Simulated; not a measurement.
# C$_{2}$H$_{4}$O$_{2}$: single-point calculation

The run: single-point calculation of C$_{2}$H$_{4}$O$_{2}$. Method and program: RKS HSE06 (plane-wave form)-D4/def2-TZVPPD.

The geometry comes from this level: PBE0-D4/def2-TZVP.

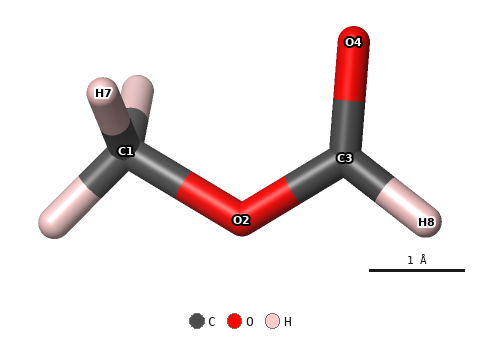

Figure 1. The input geometry (stick view, seen at a tilt; atoms are numbered from 1 in the order of the input). Bond lengths as drawn: C–H 1.09 Å and C–O 1.23 to 1.44 Å.

Key numbers:

- outcome: converged
- total energy: −6228.5500 eV
- mean-field energy: −6228.4717 eV
- dispersion energy: −0.0783 eV
- SCF solution under orbital rotations: stable
- hardware: 4 threads of AMD EPYC, 23 GiB of memory available, shared host
- wall time: 1.6 s (CPU time 5.3 s)
- peak memory: 0.51 GiB

Input file:
```yaml
crystal:
  periodic: [false, false, false]
  atoms:
    - {symbol: C, position_ang: [-0.418394, -0.188791, 1.234373]}
    - {symbol: O, position_ang: [0.842213, -0.299763, 0.539047]}
    - {symbol: C, position_ang: [0.887632, -0.027604, -0.714234]}
    - {symbol: O, position_ang: [-0.067203, 0.328272, -1.396723]}
    - {symbol: H, position_ang: [-1.141041, -0.874307, 0.794019]}
    - {symbol: H, position_ang: [-0.200797, -0.466085, 2.260680]}
    - {symbol: H, position_ang: [-0.777618, 0.837862, 1.179557]}
    - {symbol: H, position_ang: [1.895436, -0.149284, -1.123320]}
basis:
  gaussian: {orbitals: "def2-TZVPPD.json"}
hamiltonian: {xc: hse06, dispersion: d4}
```

Launched with:
```bash
dft run in.yaml --threads 4 --pin off --events-out ev --progress --plain --max-ram 9574MiB
```

Log:
```
Functional definition: HSE06
  name "HSE06"
  cite "Heyd, Scuseria & Ernzerhof, J. Chem. Phys. 118, 8207 (2003) doi:10.1063/1.1564060"
  cite "Krukau, Vydrov, Izmaylov & Scuseria, J. Chem. Phys. 125, 224106 (2006) doi:10.1063/1.2404663"
  cite "Heyd & Scuseria, J. Chem. Phys. 120, 7274 (2004) doi:10.1063/1.1668634"
  cite "Ernzerhof & Perdew, J. Chem. Phys. 109, 3313 (1998) doi:10.1063/1.476928"
  cite "Perdew, Burke & Ernzerhof, Phys. Rev. Lett. 77, 3865 (1996) doi:10.1103/PhysRevLett.77.3865"
  parent pbe
  parameter a = 0.25
  parameter omega = 0.11/bohr
  # The whole range is PBE's own exchange, as in plane waves. The composition of these papers is wPBEh.
  exchange = pbe_x - a*pbe_x_sr(omega) + a*exact_x_sr(omega)
  correlation = pbe_c
952 factors; their error is unknown
92 factors; integrals over basis functions are off by at most 2.0e-6 eV
mean field evaluation 1: about -6222.9275 eV, gradient 5.5e1 eV
mean field evaluation 2: about -6214.1089 eV, gradient 8.8e1 eV
mean field evaluation 4: about -6228.4103 eV, gradient 6.0e0 eV
mean field evaluation 8: about -6228.4713 eV, gradient 5.4e-1 eV
mean field evaluation 16: about -6228.4717 eV, gradient 8.3e-6 eV
mean field -6228.47165816 eV, -228.8921116275 hartree, gradient 8.3e-6 eV, S^2 0.000000; 0 other end points of the search recorded, 0 dependent functions left out
reference -6228.47170563 eV, -228.8921133722 hartree; 16, 16 occupied and 206, 206 virtual orbitals, 952 factors
Total energy: -6228.55003089 eV, -228.8949917725 hartree
```
